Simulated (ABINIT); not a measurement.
A series of runs on BN (R3m).

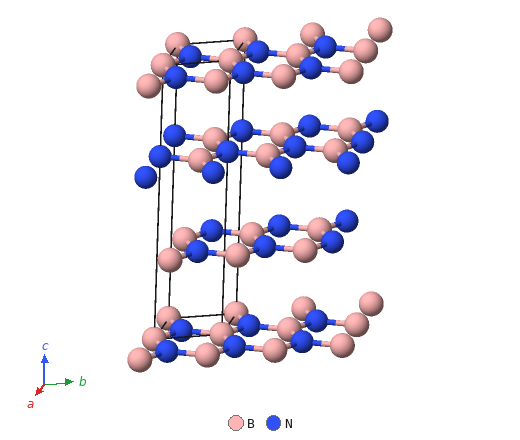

The structure (boron pink, nitrogen blue). Bonds to atoms that aren't drawn are left out. 2×3×1 conventional cells are drawn. Some periodic images of atoms are drawn too.

```
B N
1.0
     1.25112    0.72234    3.37293
    -1.25112    0.72234    3.37293
     0.00000   -1.44467    3.37293
B N
1 1
Direct
  0.99967 0.99967 0.99967
  0.33276 0.33276 0.33276
```

The cell and positions are those that the Materials Project relaxed with its own functionals (PBE, PBE+U or r2SCAN), kept fixed. This is not the form that BN usually takes at ambient conditions.

G0W0 on LDA (8×8×8 mesh, Godby-Needs plasmon pole), bands and screening cutoff raised together. Program: ABINIT 10.8.3.

```tsv
run	1000 / bands	G0W0 gap (eV)
219 bands, screening to 359.2 eV	4.566	5.935
144 bands, screening to 269.4 eV	6.944	5.897
62 bands, screening to 149.7 eV	16.13	5.787
```

**Question.** Fit the values against 1000 / bands by a straight line and predict the withheld run, 96 bands, screening to 203.5 eV (1000 / bands = 10.42). How good is the prediction?

Least squares: the means are x = 9.213 and y = 5.873 eV; Σ(x − x̄)(y − ȳ) = -0.9373 and Σ(x − x̄)² = 74.57, so the slope is -0.01257.

G0W0: 5.989 −0.01257 x eV, with an r.m.s. residual of 0.003 eV. It predicts 5.858 eV; the run gave 5.840 eV, a miss of −0.018 eV, 12 % of the range of the series. The form holds roughly.

With all rows in place the slope between neighbours lies between -0.01642 and -0.009278, so the series is no line and its intercept is not to be trusted; the two rows nearest to it give 6.008 eV.

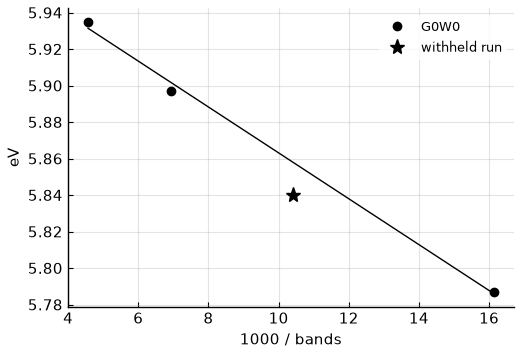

The fit and the withheld run.

Limits: not at the basis limit.

Wall times in the study that this comes from, which may hold more runs than are used here (ABINIT, LDA, BN, 2 atoms, cutoff 36 Ha), all on 4 MPI ranks of Arm Neoverse V2, shared host:

| run | k-mesh | bands | screening cutoff | frequencies | wall time |
| --- | --- | --- | --- | --- | --- |
| SCF | 10×10×10 | – | – | – | 15 s |
| states at fixed density | 8×8×8 | 476 | – | – | 45 s |
| screening | 8×8×8 | 62 | 5.5 Ha | plasmon pole | 5.2 min |
| G0W0 self-energy | 8×8×8 | 62 | 5.5 Ha | plasmon pole | 35 s |
| screening | 8×8×8 | 96 | 7.5 Ha | plasmon pole | 8.7 min |
| G0W0 self-energy | 8×8×8 | 96 | 7.5 Ha | plasmon pole | 65 s |
| screening | 8×8×8 | 144 | 9.9 Ha | plasmon pole | 18 min |
| G0W0 self-energy | 8×8×8 | 144 | 9.9 Ha | plasmon pole | 3.7 min |
| screening | 8×8×8 | 219 | 13.2 Ha | plasmon pole | 34 min |
| G0W0 self-energy | 8×8×8 | 219 | 13.2 Ha | plasmon pole | 11 min |

Each time is that of one step. Some steps read the files of earlier runs, which need not all be listed here.

[Paths, hosts, dates, memory and timing lines, banners, echoed tables and standing remarks are left out of the program output.]

[Logs are printed without paths, hosts, clocks, repeated set-up lines and the standing remarks that a program may print on its own settings, such as how far it seeks lower states.]

[Runs of the session that timed out or met a known fault of the program may be left out.]

[Hosts, paths, dates, database ids (printed as entryN), source tags and the programs' standing remarks are cut or masked in the printed files.]

[G0W0 gaps are taken among the corrected bands and points alone; a level outside them can change the order at an edge.]

[Where the unnamed code stands beside ABINIT at settings called matched, ABINIT's density can come from a denser mesh and the files from another edition; pairs whose starting gaps differed by over 0.03 eV were left out, so agreement reads better than it is.]
